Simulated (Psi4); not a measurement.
# N2O (nitrous oxide): B3LYP/cc-pVTZ

What is the energy change on altering one bond length of N2O (nitrous oxide) at B3LYP/cc-pVTZ? 

The calculation is run with Psi4 1.11.

8 further runs of the same task are left out: 6 that didn't finish, 2 set aside as unsound or not needed.

**Experimental background.**

From NIST CCCBDB, for the gas: dipole moment 0.17 D.

How close the calculation comes is told below.

## Step 1: Starting point

N2O: 3 atoms, total charge 0, spin state singlet. As SMILES, `N#[N+][O-]`. The shape is that of a PBE0-D4/def2-TZVP optimisation.

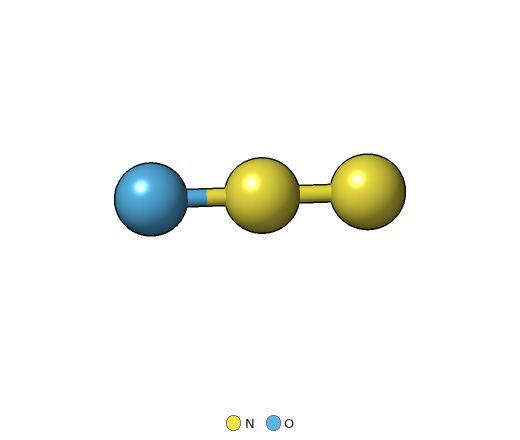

The structure, seen from a chosen angle (nitrogen yellow, oxygen blue).

## Step 2: The energy at B3LYP/cc-pVTZ

job.inp reads:

```
memory 1600 mb

molecule {
  0 1
  N     -0.511700     1.001300    -0.167900
  N     -0.008400     0.016500    -0.002800
  O      0.520100    -1.017800     0.170700
  units angstrom
  symmetry c1
}

set {
  basis                cc-pVTZ
  reference            rks
  puream               true
  e_convergence        1e-09
  d_convergence        1e-08
  scf_type             pk
  dft_radial_points    99
  dft_spherical_points 590
}

E, wfn = energy('b3lyp', return_wfn=True)
oeprop(wfn, 'DIPOLE', 'MAYER_INDICES', 'MULLIKEN_CHARGES', title='B3LYP')
```

Launch:

```
$ psi4 -i job.inp -o job.out -n 1
```

job.out:

```text
[...]
  Running in c1 symmetry.
[...]
  Nuclear repulsion =   61.347861729966489
[...]
  Multiplicity = 1
[...]
  Nalpha       = 11
  Nbeta        = 11
[...]
    Number of basis functions: 90
[...]
   @RKS iter   1:  -184.63831970693434   -1.37362e-01   5.93587e-03 DIIS/ADIIS
[...]
   @RKS iter  10:  -184.73504102286472   -6.36646e-12   9.53656e-09 DIIS
[...]
    Orbital Energies [Eh]
    ---------------------
    Doubly Occupied:
       1A    -19.231103     2A    -14.548953     3A    -14.414427
       4A     -1.258018     5A     -1.098575     6A     -0.609166
       7A     -0.574650     8A     -0.574650     9A     -0.481016
      10A     -0.349232    11A     -0.349232
[...]
  @RKS Final Energy:  -184.73504102286472
   => Energetics <=
    Nuclear Repulsion Energy =             61.3478617299664890
    One-Electron Energy =                -372.2201412952259716
    Two-Electron Energy =                 144.1851829238029836
    DFT Exchange-Correlation Energy =     -18.0479443814082323
    Empirical Dispersion Energy =           0.0000000000000000
    VV10 Nonlocal Energy =                  0.0000000000000000
    Total Energy =                       -184.7350410228647206
[...]
 Multipole Moments:
 ------------------------------------------------------------------------------------
     Multipole            Electronic (a.u.)      Nuclear  (a.u.)        Total (a.u.)
 ------------------------------------------------------------------------------------
 L = 1.  Multiply by 2.5417464519 to convert [e a0] to [Debye]
 Dipole X            :          0.0000224           -0.0000005            0.0000220
 Dipole Y            :          0.0000275           -0.0000006            0.0000269
 Dipole Z            :          0.0058398           -0.0089621           -0.0031223
 Magnitude           :                                                    0.0031225
[...]
  Mulliken Charges: (a.u.)
   Center  Symbol    Alpha    Beta     Spin     Total
       1     N     3.57120  3.57120  0.00000 -0.14239
       2     N     3.33850  3.33850  0.00000  0.32301
       3     O     4.09031  4.09031  0.00000 -0.18061
   Total alpha = 11.00000, Total beta = 11.00000, Total charge = -0.00000
  Mayer Bond Indices:
[...]
```

Run time: 8.7 s. Hardware: 1 thread of AMD EPYC 7R43 (Zen 3), shared host; peak memory 0.75 GiB.

## Step 3: The distorted shape

input.in reads:

```
memory 1.6 GB

molecule {
  0 1
  N     -1.145919     2.242498    -0.376106
  N     -0.642619     1.257698    -0.211006
  O      0.520100    -1.017800     0.170700
  symmetry c1
}

set {
  reference rks
  puream true
  e_convergence 1e-09
  d_convergence 1e-08
  scf_type pk
  dft_radial_points 99
  dft_spherical_points 590
}

e_tot, wfn = energy('b3lyp/cc-pVTZ', return_wfn=True)
print_variables()
```

Launch:

```
$ psi4 -n 1 input.in input.out
```

input.out:

```text
[...]
  Running in c1 symmetry.
[...]
  Nuclear repulsion =   42.663102517428712
[...]
  Multiplicity = 1
[...]
  Nalpha       = 11
  Nbeta        = 11
[...]
    Number of basis functions: 90
[...]
   @RKS iter   1:  -184.52112064999588   -8.54603e-01   3.84943e-03 DIIS/ADIIS
[...]
   @RKS iter  10:  -184.56528308578297   -6.90648e-12   3.28347e-09 DIIS
[...]
    Orbital Energies [Eh]
    ---------------------
    Doubly Occupied:
       1A    -19.255845     2A    -14.454854     3A    -14.450490
       4A     -1.138495     5A     -0.932662     6A     -0.584274
       7A     -0.483517     8A     -0.483517     9A     -0.457496
      10A     -0.350751    11A     -0.350751
[...]
  @RKS Final Energy:  -184.56528308578297
   => Energetics <=
    Nuclear Repulsion Energy =             42.6631025174287117
    One-Electron Energy =                -335.7224032687156523
    Two-Electron Energy =                 126.3496600102950964
    DFT Exchange-Correlation Energy =     -17.8556423447911143
    Empirical Dispersion Energy =           0.0000000000000000
    VV10 Nonlocal Energy =                  0.0000000000000000
    Total Energy =                       -184.5652830857829656
[...]
 Multipole Moments:
 ------------------------------------------------------------------------------------
     Multipole            Electronic (a.u.)      Nuclear  (a.u.)        Total (a.u.)
 ------------------------------------------------------------------------------------
 L = 1.  Multiply by 2.5417464519 to convert [e a0] to [Debye]
 Dipole X            :          0.0000198           -0.0000010            0.0000188
 Dipole Y            :          0.0000241           -0.0000012            0.0000229
 Dipole Z            :          0.3218774           -0.0162482            0.3056292
 Magnitude           :                                                    0.3056292
[...]
```

Run time: 8.1 s. Hardware: 1 thread of AMD EPYC 7R43 (Zen 3), shared host; peak memory 0.69 GiB.

## Step 4: What came out

At B3LYP/cc-pVTZ:

| quantity | value |
| --- | --- |
| first shape: total energy | -184.73504 Eh |
| first shape: dipole moment | 0.01 D |
| first shape: HOMO energy | -9.50 eV |
| first shape: LUMO energy | -0.42 eV |
| first shape: HOMO–LUMO gap | 9.09 eV |
| distorted shape: total energy | -184.56528 Eh |
| distorted shape: dipole moment | 0.78 D |
| distorted shape: HOMO energy | -9.54 eV |
| distorted shape: LUMO energy | -7.16 eV |
| distorted shape: HOMO–LUMO gap | 2.39 eV |
| energy change with the N2–O3 bond stretched from 1.174 to 2.584 Å | 4.619 eV |

What this shows: One bond (distorted shape) is far stretched, which a spin-restricted single reference describes badly; a broken-symmetry solution may lie lower. With the N2–O3 bond stretched from 1.174 to 2.584 Å the energy rises by 4.62 eV (446 kJ/mol). The first shape isn't relaxed at this level, so the change isn't measured from a minimum. A restricted reference can't describe the breaking bond well at this length. Mulliken charges (first shape) run from -0.18 on O3 to +0.32 on N2; they depend strongly on the basis. The measured dipole moment is 0.17 D (NIST CCCBDB); the computed value is 0.16 D (95 %) too low.
